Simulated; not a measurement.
# Computed EPR of an interstitial H atom in SrO

Density-functional theory (PBE) gave the hyperfine couplings of this centre in SrO (spin 1/2), and a spin Hamiltonian with them the powder spectrum at 9.3 GHz, with a chosen line width of 1 mT. Nothing here is fitted to an experiment.

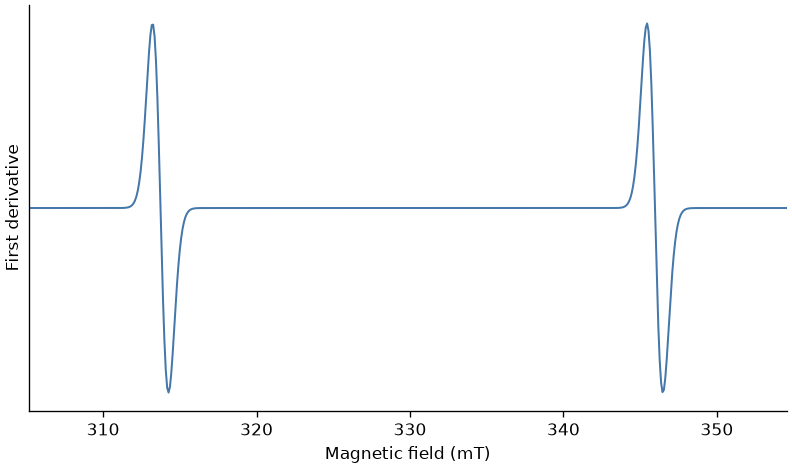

| nucleus | number | distance (Å) | abundance (%) | A_iso (MHz) | principal values (MHz) |
| --- | --- | --- | --- | --- | --- |
| ¹H | 1 | 0.00 | 99.99 | 904.2 | 904.1, 904.3, 904.3 |
| ¹⁷O | 1 | 2.26 | 0.04 | −19.4 | −56.3, −1.0, −1.0 |
| ¹⁷O | 3 | 2.28 | 0.04 | −18.6 | −54.2, −0.8, −0.8 |
| ⁸⁷Sr | 4 | 2.24 | 7 | 3.2 | 1.3, 4.1, 4.1 |

The strongest coupling in the table to an abundant isotope is that of the ¹H nucleus: 904 MHz or 32.1 mT. By itself it splits the signal into 2 lines. Without any nuclei the signal would lie at 330.6 mT (g = 2.0097). The g shifts come from orbital moments inside spheres around the atoms. The cell has 17 atoms, which puts neighbouring centres 7.3 Å apart. That is far more crowded than in a dilute crystal. Atoms that lie as near to a neighbouring centre as to this one are left out.

Measured cost of this study's runs, whether or not they are used above (Sr8HO8, 17 atoms, k-mesh 2×2×2), on shared hosts:

| program | run | level | cutoff | hardware | wall time |
| --- | --- | --- | --- | --- | --- |
| unnamed code | relaxation of atoms | PBE, spin-polarised | 420 eV | 4 threads of Arm Neoverse V1 | 13 s |
| unnamed code | SCF | PBE, spin-polarised | 420 eV | 4 threads of Arm Neoverse V1 | 6.2 s |
